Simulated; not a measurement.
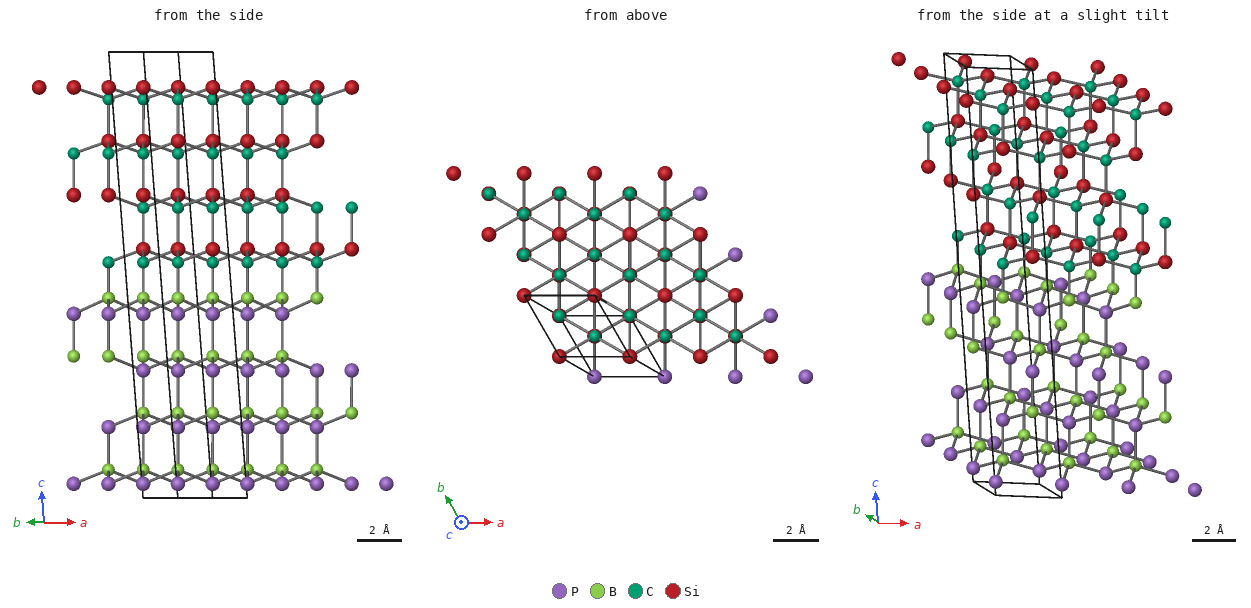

A ball-and-stick picture of a periodic stack of two materials, seen from the side, from above and from the side at a slight tilt; the box is the simulation cell in a reduced setting, and 3×3 cells are drawn in the plane (a layer on the cell's face shows at both ends).

What are the two materials, and along which planes are they stacked?

Answer. BP (1 1 1) (F-43m, 8 atoms) and SiC (1 1 1) (F-43m, 8 atoms).

Give the in-plane cell and the period of the stack.

Answer. The in-plane vectors are 3.20 and 3.20 Å long, those of BP, to which SiC is strained; the stack repeats after 20.5 Å.

The atoms and the stacking vector were relaxed with the program, DFT PBEsol, scalar-relativistic, plane waves, PAW, the in-plane cell held. The two parents, named as they started, are listed structures, not always the stable forms, and thin layers can change their stacking on relaxation.

The PBEsol cell relaxation behind this (16 atoms in its input) took 90 s on 2 threads (processor not recorded). The command was `dft run input.yaml --threads 2 --pin off --max-ram 6144MiB --backend cpu --events-out ev --progress --plain --runs-dir out`. The program was a development build.
